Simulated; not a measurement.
# How the magnetic order of GdRu₂ melts

GdRu₂ in the trigonal space group R3̄m; a = 5.340 Å and c = 13.046 Å. Classical Heisenberg spins (432 of them), simulated by Monte Carlo with exchange couplings computed with PBEsol with a Hubbard term (U − J = 6.0 eV on Gd, a chosen value on which the result depends).

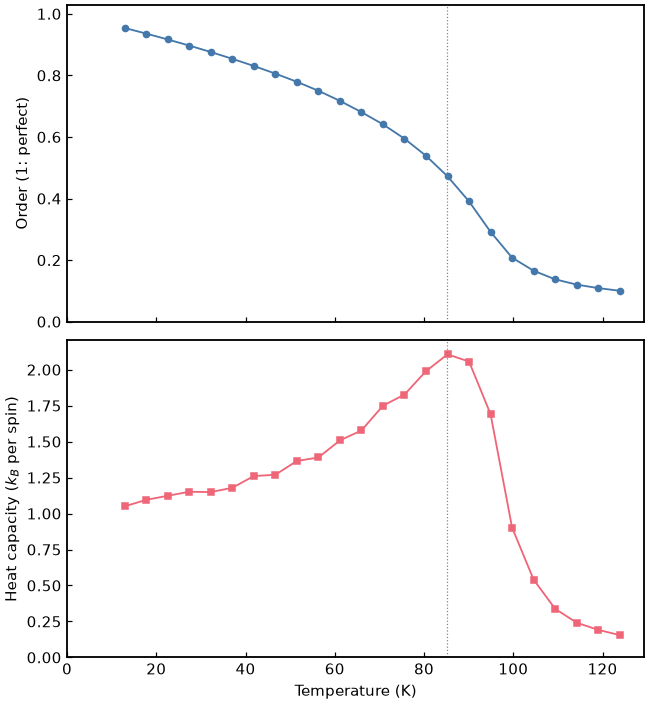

The heat capacity peaks near 85 K, where the ferromagnetic order breaks down. Mean-field theory with the same couplings puts the transition at 106 K, about 20 % higher, because it leaves out the fluctuations of neighbouring spins. Couplings and temperature belong to the order that was computed; the real material may order differently. Above the peak a little order remains because the simulated piece of crystal is finite, and the scatter of the points is statistical. Towards low temperature the heat capacity tends to one k_B per spin, not to zero: the spins are classical vectors.

The structure is taken as given: this run doesn't tell whether it is the form that the compound takes at room conditions.

Measured cost: 77 min on 4 threads of Arm Neoverse V2, shared host (SCF, exchange couplings and bands, from a saved state, PBEsol+U, spin-polarised, GdRu2, 6 atoms, k-mesh 8×8×8, cutoff 420 eV). The earlier runs whose files it reads are not counted.
